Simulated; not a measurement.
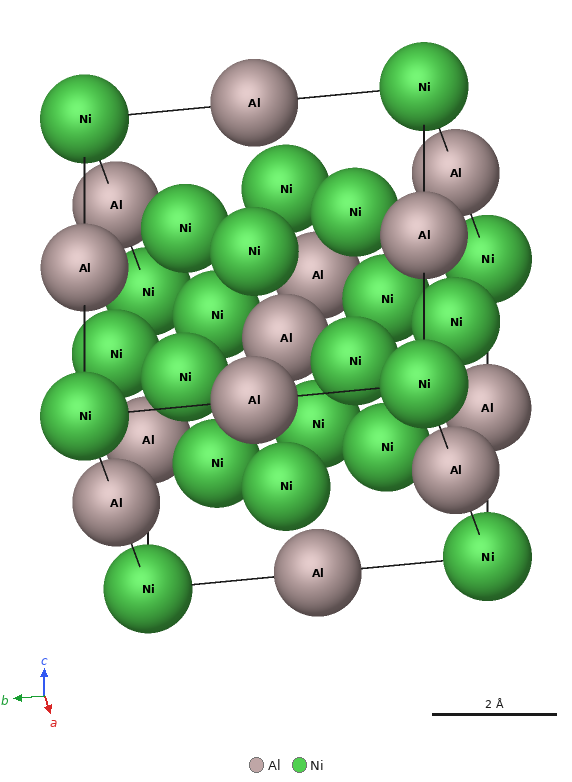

**Figure 1.** The structure (spheres-only view of the cell 4 times as large as that of the calculation, set on its symmetry axes, seen at an oblique angle). An atom can appear more than once, as a periodic image.

## Run report: AlNi3, single-point calculation

AlNi3 (4 atoms in the cell), computed with DFT LDA, scalar-relativistic, plane waves, PAW, no spin polarisation.

The structure derives from a Materials Project entry. It belongs to a series of runs on one base structure; here: functional: LDA.

## Log
```
Engine: dft, x86_64-unknown-linux-gnu
Pseudopotentials: kind: paw
Pseudopotential: Al, paw, valence charge 3, recommended cutoff 420 eV (normal), Al.paw
Pseudopotential: Ni, paw, valence charge 18, recommended cutoff 420 eV (normal), Ni.paw
Functional definition: SPW92
  exchange = slater_x
  correlation = pw_c
Crystal: 4 atoms, lattice volume = 43.993 Å³
Basis set: ecut = 420 eV, 869 PW (Γ)
Bands: 35, of which v1, the nominal top of the filled ones, is band 29 counted from 1 (28 counted from 0)
Symmetry: 48 space group operations
Space group: Fm-3m (ITA 225), of the structure as read, at distance tolerance 3.5e-5 Å
k-points: 104 of 2744
Non-local potential: Al, projectors of the file, l = 0: 2, l = 1: 2, l = 2: 1
Non-local potential: Ni, projectors of the file, l = 0: 3, l = 1: 2, l = 2: 3, l = 3: 1
PAW form: soft (Blöchl's): semilocal exchange-correlation on the pseudo side does not see the compensation charge
PAW frozen core: Al, regenerated for the run's functional, and the local potential with it (the file was generated under x = pbe(κ = 0.804, μ = 0.2195149727645171), c = pbe(β = 0.06672455060314922))
PAW frozen core: Ni, regenerated for the run's functional, and the local potential with it (the file was generated under x = pbe(κ = 0.804, μ = 0.2195149727645171), c = pbe(β = 0.06672455060314922))
PAW one-centre angular grid: Al, 110 points (default); XC on 64 Gauss nodes
PAW one-centre angular grid: Ni, 590 points (default); XC on 64 Gauss nodes
Initial density: superposition of atomic densities (neutral atoms: chi_scale 0, normalization atom), corrected by the library's trained network
Initial wavefunctions: pseudopotential atomic-orbital guess
Functional: x = slater, c = lda
SCF iter   1: F=—  HF=-17834.641492 eV  |F-HF|=—  |Δ(HF+E_count)|=         —  Δρ=2.70e-2  dr2=1.95e-1  ethr=1.77e-3  ⟨swp⟩=5.4  Hψ=12255  notcnv=0
preconditioner: auto → Kerker (q_TF=auto, 2.849 Å⁻¹)  [metal: Δε(μ)=0.004 eV  Ē_g=7.550 eV  σ=0.100 eV  W_gap=0.02  n_scr=14 (ndim 8)  ℏωp=32.2 eV  f_vac=0.001  D(μ)=2.49/eV (n_scr^D=26)]
SCF iter   2: F=—  HF=-17834.620473 eV  |F-HF|=—  |Δ(HF+E_count)|=   2.10e-2  Δρ=7.73e-3  dr2=2.14e-2  ethr=3.42e-4  ⟨swp⟩=2.0  Hψ=5003  notcnv=0  defer=135
SCF iter   3: F=—  HF=-17834.618863 eV  |F-HF|=—  |Δ(HF+E_count)|=   1.61e-3  Δρ=2.18e-3  dr2=2.22e-3  ethr=3.75e-5  ⟨swp⟩=1.2  Hψ=3532  notcnv=0  defer=135
SCF iter   4: F=—  HF=-17834.618593 eV  |F-HF|=—  |Δ(HF+E_count)|=   2.70e-4  Δρ=4.26e-4  dr2=8.04e-5  ethr=3.89e-6  ⟨swp⟩=1.8  Hψ=3809  notcnv=0  defer=135
SCF iter   5: F=—  HF=-17834.618582 eV  |F-HF|=—  |Δ(HF+E_count)|=   1.17e-5  Δρ=2.37e-4  dr2=1.74e-5  ethr=1.41e-7  ⟨swp⟩=2.3  Hψ=5547  notcnv=0  defer=135
SCF iter   6: F=—  HF=-17834.618580 eV  |F-HF|=—  |Δ(HF+E_count)|=   1.49e-6  Δρ=7.42e-5  dr2=2.18e-6  ethr=3.06e-8  ⟨swp⟩=2.0  Hψ=5152  notcnv=0  defer=135
SCF iter   7: F=—  HF=-17834.618580 eV  |F-HF|=—  |Δ(HF+E_count)|=   1.28e-7  Δρ=1.32e-5  dr2=1.11e-7  ethr=3.83e-9  ⟨swp⟩=1.0  Hψ=3502  notcnv=0  defer=135
SCF iter   8: F=-17834.618580 eV  HF=-17834.618580 eV  |F-HF|=4.64e-9  |Δ(HF+E_count)|=   1.73e-8  Δρ=2.76e-6  dr2=5.39e-9  ethr=1.75e-10  ⟨swp⟩=10.5  Hψ=23281  notcnv=0
SCF 1 converged in 8 iterations: F = -17834.618580 eV  dr2 = 5.39e-9
  greatest PAW one-centre occupation: 1.002 electrons in one spin orbital (limit 2), on the Ni atom at site 3 (counted from 0), in its partial waves of l = 1
SCF converged after 8 iterations
Free energy (F): -17834.618580 eV
Harris-Foulkes:  -17834.618580 eV  (|F-HF|=4.64e-9)
Internal energy: -17834.605427 eV  (E = F + TS)
E sigma→0 (E₀):  -17834.612004 eV
Entropy (-TS):   -0.013153 eV (-3.288 meV/atom)
Fermi energy:    16.059925 eV
--- Per-component energies (eV) ---
  E_band       = -911.354596
  E_kinetic    = 882.624547
  E_local      = -11869.363633  (includes V_loc(G=0)·N_el)
  E_nonlocal   = 1932.389813
  E_hartree    = 5048.501365
  E_xc         = -295.894181
  E_vxc        = -361.420108  (∫ρ·V_xc dr)
  E_paw        = -5139.087651  (= ΣΔE_a)
  E_vpaw       = -1592.585169  (= ΣTr[D̂ρ^β])
  E_aug_tail   = 0.001348  (compensation charges beyond the density's cutoff)
  E_ewald      = -8395.135113
  E_core_change = 1.358078  (= ΣΔE_core)
  E_smearing   = -0.013153  (= −TS)
  E_closure    = -0.000000  (closes the sum)
  Σ components = -17834.618580   (vs F -17834.618580, Δ=0.00e0)
--- Forces (eV/Å), atoms counted from 1 ---
  atom   1  Al    -0.00000000     0.00000000    -0.00000000
  atom   2  Ni     0.00000000    -0.00000000     0.00000000
  atom   3  Ni     0.00000000    -0.00000000     0.00000000
  atom   4  Ni     0.00000000    -0.00000000    -0.00000000
  max |Σ_I F_I| component: 4.63e-17 eV/Å
--- Stress (GPa, compression-positive) ---
       -7.370659      -0.000000      -0.000000
        0.000000      -7.370659       0.000000
        0.000000       0.000000      -7.370659
  P = ⅓ Tr σ = -7.3707 GPa (-73.707 kbar)
--- Band table (eV; the first three rows and the last of 104) ---
  k-point 0: bands = ["-86.1404", "-86.1314", "-85.8997", "-46.9890", "-46.9890", "-46.9890", "-46.9771", "-46.9771", "-46.9771", "-46.7247", "-46.7247", "-46.7247", "5.8508", "12.4374", "12.4374", "12.5629", "12.5629", "12.5629", "13.6482", "13.6482", "13.6482", "15.1477", "15.1477", "15.1477", "15.4963", "15.4963", "15.5517", "15.5517", "21.5191", "21.5191", "21.5191", "21.9927", "21.9927", "21.9927", "23.0712"]
  k-point 1: bands = ["-86.1402", "-86.1315", "-85.8997", "-46.9909", "-46.9893", "-46.9893", "-46.9769", "-46.9769", "-46.9748", "-46.7250", "-46.7245", "-46.7245", "5.9269", "12.4010", "12.4010", "12.5210", "12.6405", "12.6405", "13.6389", "13.6401", "13.6401", "15.0765", "15.0986", "15.0986", "15.5172", "15.5172", "15.5442", "15.5442", "20.5056", "21.2465", "21.2465", "22.2310", "22.2797", "22.2797", "23.4762"]
  k-point 2: bands = ["-86.1397", "-86.1317", "-85.9000", "-46.9939", "-46.9903", "-46.9903", "-46.9766", "-46.9766", "-46.9711", "-46.7259", "-46.7238", "-46.7238", "6.1538", "12.3717", "12.3717", "12.3946", "12.7878", "12.7878", "13.5812", "13.6188", "13.6188", "14.9012", "14.9774", "14.9774", "15.5179", "15.5179", "15.5613", "15.5613", "19.2037", "20.8968", "20.8968", "22.1087", "22.5139", "22.5139", "23.9388"]
  k-point 103: bands = ["-86.1350", "-86.1345", "-85.9020", "-47.0170", "-46.9950", "-46.9933", "-46.9827", "-46.9587", "-46.9581", "-46.7294", "-46.7240", "-46.7158", "10.0260", "10.9004", "11.3178", "11.7728", "13.3276", "13.4576", "13.5704", "13.6477", "13.9419", "14.0618", "14.5869", "14.6435", "15.3962", "15.4209", "15.4897", "15.5690", "15.9361", "16.0242", "16.0526", "22.8594", "23.0170", "24.4504", "24.5288"]
```

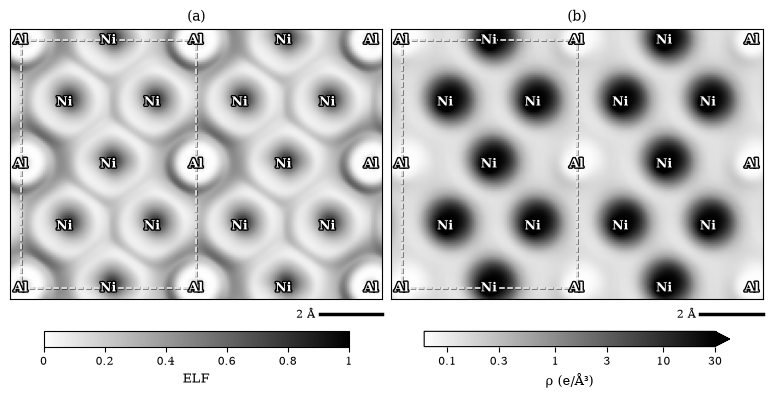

**Figure 2.** (a) electron localisation function; (b) valence charge density (pseudo) on the (101) plane of the conventional cell. Ni–Ni (2.43 Å): ρ at the midpoint is about 0.35 e/Å³; the ELF is about 0.25 at the midpoint (no shared electron pair). Away from the nuclei the density in this plane falls to 0.22 e/Å³ at its lowest. The strong features right at Ni lie inside the PAW spheres (semicore, d or f shells) and say nothing about bonding. In a PAW calculation such maps are meaningful between the atoms, not at the nuclei.

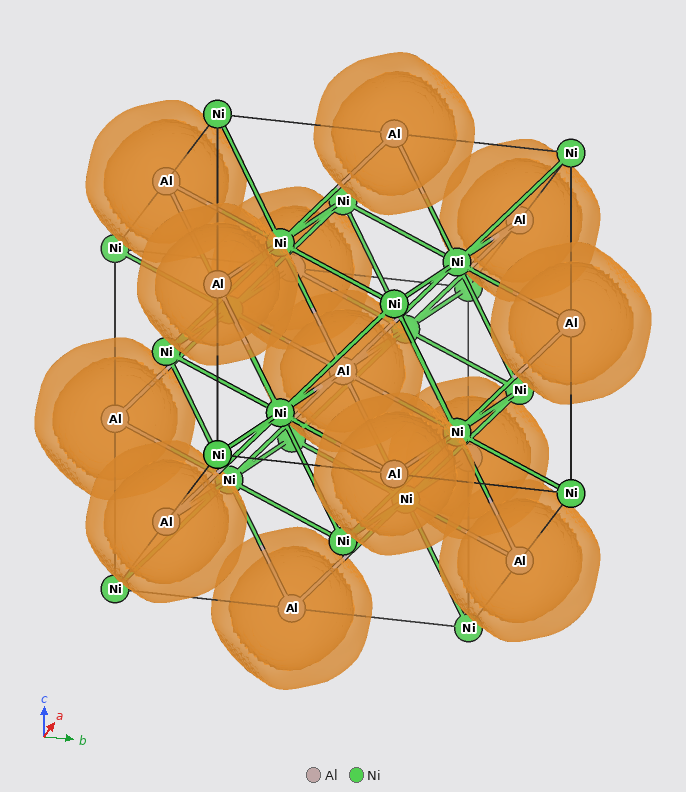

**Figure 3.** Isosurface of the ELF at 0.45 (orange), seen at an oblique angle. Core shells and regions of very low density are left out. Sticks mark near contacts. The outline is the cell set on symmetry axes. Ni–Ni (2.43 Å): the ELF is about 0.25 at the midpoint (no localised pair between them).

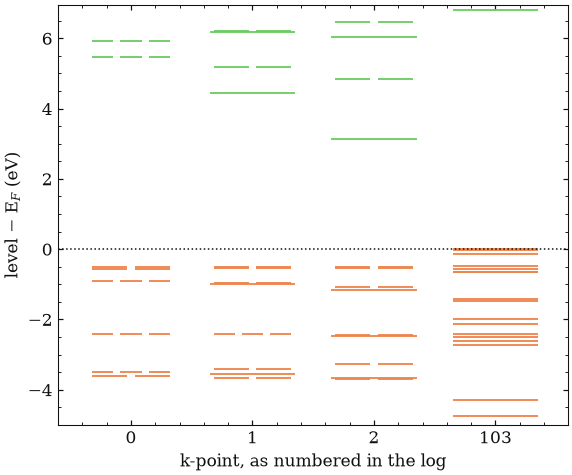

**Figure 4.** Kohn–Sham levels near the Fermi level (dotted) at the few k-points that the log prints; levels within 0.02 eV of each other stand side by side. The system is metallic on the full mesh.

This output came from the following input.

## Input file
```yaml
crystal:
  lattice:
    - [0.0, 2.8018887551, 2.8018887551]
    - [2.8018887551, 0.0, 2.8018887551]
    - [2.8018887551, 2.8018887551, 0.0]
  atoms:
    - { symbol: Al, position: [0.5, 0.5, 0.5] }
    - { symbol: Ni, position: [0.25, 0.25, 0.25] }
    - { symbol: Ni, position: [0.0, 0.0, 0.0] }
    - { symbol: Ni, position: [0.75, 0.75, 0.75] }
basis:
  ecutwfc: 420
kpoints:
  mp_grid: { grid: [14, 14, 14] }
hamiltonian:
  xc: lda
scf:
  occupations: { method: gaussian, width: 0.1 }
output:
  forces: true
  stress: true
  eigenvalues: true
  write_density: true
  write_potential: true
  elf: true
  volumetric_format: npy
```

Launch command:
```bash
dft run input.yaml --threads 1 --pin off --max-ram 2560MiB --backend cpu --events-out ev --progress --plain --runs-dir out
```

## Key numbers

| quantity | value |
| --- | --- |
| outcome | converged |
| space group (tolerance 0.01 Å) | Fm-3m (225) |
| electrons treated | 57 |
| free energy | −17834.6186 eV |
| Fermi energy | 16.060 eV |
| gap on the k-point mesh | none (metallic) |
| pressure | −7.37 GPa |
| largest force (length of the vector) | under 0.001 eV/Å |
| hardware | 1 thread of Intel Xeon @ 2.50GHz (Skylake/Cascade Lake), 189 GiB of memory available, shared host |
| wall time | 20 s |
| peak memory | 0.42 GiB |

## Remarks

The run has no spin polarisation, so a magnetic state may lie lower. The cell is under a tension of 7.4 GPa at this level, so it is not at its equilibrium volume.
